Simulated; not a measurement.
# C₃H₇N: single points with varied inputs, part 2 of 2

Gaussian basis; the settings change from run to run. Earlier steps stand in the parts before.

### Step 9. MP2/x2c-TZVPPall

Set apart from the defaults: a grid of angular degree 11.

in.yaml

```yaml
crystal:
  periodic: [false, false, false]
  atoms:
    - {symbol: C, position_ang: [-1.291392, 1.149853, -0.650919]}
    - {symbol: C, position_ang: [-0.451402, 0.028502, -0.151009]}
    - {symbol: N, position_ang: [0.748343, 0.185319, 0.198657]}
    - {symbol: C, position_ang: [1.472961, -0.965075, 0.668325]}
    - {symbol: H, position_ang: [-1.659957, 0.931832, -1.658150]}
    - {symbol: H, position_ang: [-2.172555, 1.280284, -0.014866]}
    - {symbol: H, position_ang: [-0.717413, 2.075626, -0.667836]}
    - {symbol: H, position_ang: [-0.933579, -0.962603, -0.099768]}
    - {symbol: H, position_ang: [1.832261, -0.776109, 1.683747]}
    - {symbol: H, position_ang: [0.879308, -1.891509, 0.668238]}
    - {symbol: H, position_ang: [2.358625, -1.113018, 0.044181]}
basis:
  gaussian: {orbitals: x2c-TZVPPall, final_grid: {core_spheres: 5, valence_spheres: 4, degree: 11}}
hamiltonian: {xc: {name: HF}}
correlation: {method: mp2}
output: {forces: true}
```

Run with:

```bash
dft run in.yaml --threads 2 --pin off --events-out ev --progress --plain --max-ram 4352MiB
```

The program printed (excerpt; [...] marks lines left out):

```text
Functional definition: HF
  name "HF"
  cite "Fock, Z. Phys. 61, 126 (1930) doi:10.1007/BF01340294"
  parent pbe
[...]
1299 factors; integrals over basis functions are off by at most 1.2e-3 eV
[...]
mean field -4687.07862212 eV, -172.2469623470 hartree, gradient 2.8e-6 eV, S^2 0.000000; 0 other end points of the search recorded, 0 dependent functions left out
4 core orbitals not correlated: weight in the atoms' cores, before any rotation towards them, 1.000 or more for the frozen orbitals, at most 0.000 for the correlated occupied ones
reference -4687.07862212 eV, -172.2469623470 hartree; 12, 12 occupied and 206, 206 virtual orbitals, 1299 factors
second order -19.48694216 eV of doubles, -0.00000000 eV of singles
[...]
Total energy: -4706.56556428 eV, -172.9630942626 hartree
Relativity: scalar
Atom 0 at    -1.291392     1.149853    -0.650919 Å, force    -0.201860     0.220119    -0.109395 eV/Å
Atom 1 at    -0.451402     0.028502    -0.151009 Å, force    -0.748475    -0.402157    -0.159177 eV/Å
Atom 2 at     0.748343     0.185319     0.198657 Å, force     0.657448     0.450320     0.119936 eV/Å
Atom 3 at     1.472961    -0.965075     0.668325 Å, force     0.269744    -0.387429     0.162932 eV/Å
Atom 4 at    -1.659957     0.931832    -1.658150 Å, force     0.065032     0.019335     0.128449 eV/Å
Atom 5 at    -2.172555     1.280284    -0.014866 Å, force     0.126042    -0.023836    -0.068698 eV/Å
Atom 6 at    -0.717413     2.075626    -0.667836 Å, force    -0.048804    -0.110620     0.009259 eV/Å
Atom 7 at    -0.933579    -0.962603    -0.099768 Å, force     0.063010     0.098075     0.002484 eV/Å
Atom 8 at     1.832261    -0.776109     1.683747 Å, force    -0.077390    -0.014932    -0.142931 eV/Å
Atom 9 at     0.879308    -1.891509     0.668238 Å, force     0.039783     0.126011    -0.012822 eV/Å
Atom 10 at     2.358625    -1.113018     0.044181 Å, force    -0.144530     0.025114     0.069963 eV/Å
Dipole moment:    -0.215265    -0.210974    -0.024534 e Å
```

Wall time 9.5 s (2 threads of Arm Neoverse V1, shared host); peak memory 0.61 GiB.

Largest force 0.864 eV/Å, dipole 1.45 D.

### Step 10. PBE-QIDH/aug-cc-pVDZ

Set apart from the defaults: finite nuclei.

Changes to in.yaml since step 9:

```diff
@@ -15,5 +15,4 @@
 basis:
-  gaussian: {orbitals: x2c-TZVPPall, final_grid: {core_spheres: 5, valence_spheres: 4, degree: 11}}
-hamiltonian: {xc: {name: HF}}
-correlation: {method: mp2}
+  gaussian: {orbitals: aug-cc-pVDZ, nuclear_model: gaussian}
+hamiltonian: {xc: {name: PBE-QIDH}}
 output: {forces: true}
```

Same command.

The program printed (excerpt; [...] marks lines left out):

```text
Functional definition: PBE-QIDH
  name "PBE-QIDH"
  cite "Brémond, Sancho-García, Pérez-Jiménez & Adamo, J. Chem. Phys. 141, 031101 (2014) doi:10.1063/1.4890314"
  cite "Perdew, Burke & Ernzerhof, Phys. Rev. Lett. 77, 3865 (1996) doi:10.1103/PhysRevLett.77.3865"
[...]
1531 factors; integrals over basis functions are off by at most 7.5e-4 eV
[...]
mean field -4701.48251022 eV, -172.7762954712 hartree, gradient 4.2e-6 eV, S^2 0.000000; 0 other end points of the search recorded, 0 dependent functions left out
4 core orbitals not correlated: weight in the atoms' cores, before any rotation towards them, 1.000 or more for the frozen orbitals, at most 0.000 for the correlated occupied ones
reference -4701.48253318 eV, -172.7762963150 hartree; 12, 12 occupied and 139, 139 virtual orbitals, 1531 factors
second order -18.83644658 eV of doubles, -0.00000000 eV of singles
[...]
Atom 1 at    -0.451402     0.028502    -0.151009 Å, force    -0.563301    -0.153292    -0.151603 eV/Å
Atom 2 at     0.748343     0.185319     0.198657 Å, force     0.580734     0.257679     0.135408 eV/Å
Atom 3 at     1.472961    -0.965075     0.668325 Å, force     0.053421    -0.092653     0.032848 eV/Å
Atom 4 at    -1.659957     0.931832    -1.658150 Å, force    -0.013898    -0.035192    -0.087666 eV/Å
Atom 5 at    -2.172555     1.280284    -0.014866 Å, force    -0.063703    -0.003043     0.070595 eV/Å
Atom 6 at    -0.717413     2.075626    -0.667836 Å, force     0.070433     0.089278     0.004122 eV/Å
Atom 7 at    -0.933579    -0.962603    -0.099768 Å, force    -0.020259    -0.073929     0.011518 eV/Å
Atom 8 at     1.832261    -0.776109     1.683747 Å, force     0.008848     0.027474     0.076286 eV/Å
Atom 9 at     0.879308    -1.891509     0.668238 Å, force    -0.066650    -0.058198    -0.009141 eV/Å
Atom 10 at     2.358625    -1.113018     0.044181 Å, force     0.053971    -0.004339    -0.060567 eV/Å
Dipole moment:    -0.238237    -0.215831    -0.030870 e Å
```

Wall time 13 s (2 threads of Arm Neoverse V1, shared host); peak memory 0.57 GiB.

Largest force 0.650 eV/Å, dipole 1.55 D.

### Step 11. The runs in one table

| level | charge | multiplicity | geometry | functions | energy (eV) | time |
| --- | --- | --- | --- | --- | --- | --- |
| B2PLYP/cc-pVTZ-DK | 0 | 1 | relaxed | 218 | -4714.137 | 16 s |
| rPW86-PBE/def2-TZVP | 1 | 2 | shaken | 166 | -4715.483 | 13 s |
| B97M-V/cc-pVTZ | 0 | 3 | relaxed | 218 | -4711.521 | 13 s |
| revPBE0/aug-pcseg-2 | 0 | 1 | relaxed | 345 | -4714.424 | 13 s |
| B2GP-PLYP/cc-pVDZ | 0 | 1 | shaken | 91 | -4707.949 | 8 s |
| B97M-V/6-31G* | 0 | 1 | shaken | 74 | -4712.907 | 6.5 s |
| r2SCAN50/def2-SVPD | 0 | 1 | shaken, point charge | 136 | -4707.122 | 23 s |
| MP2/x2c-TZVPPall | 0 | 1 | relaxed | 222 | -4706.566 | 9.5 s |
| PBE-QIDH/aug-cc-pVDZ | 0 | 1 | relaxed | 155 | -4707.761 | 13 s |

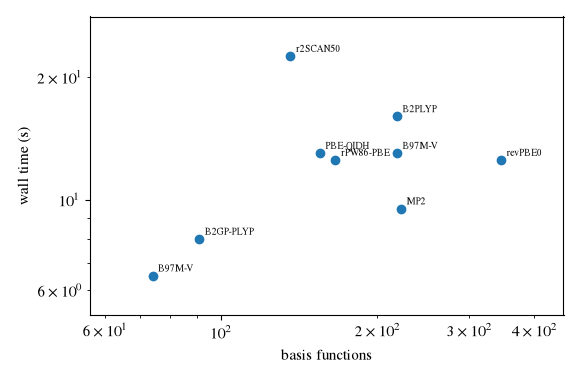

Wall time against the number of basis functions (shared host).

### Step 12. Outcome

What follows sums up all 2 parts.

| quantity | value |
| --- | --- |
| runs | 9 |
| quickest | B97M-V/6-31G*, 6.5 s |
| slowest | r2SCAN50/def2-SVPD, 23 s |
| spread of total energies, same state and geometry | 7.9 eV |
| dipole, same state and geometry | 1.40 to 1.55 D |

In words: Run time spans a factor of 3, from B97M-V/6-31G* to r2SCAN50/def2-SVPD. The jobs differ in tasks and options as well as level. The totals spread over 8 eV; they can't be compared across methods or bases. At the PBE0-D4/def2-TZVP geometry and in the same state, runs without warnings or point charges leave forces up to 0.86 eV/Å (MP2/x2c-TZVPPall), against 10.0 eV/Å where the atoms were moved. At that geometry and state the dipole changes by 11 % between the lowest and highest value.
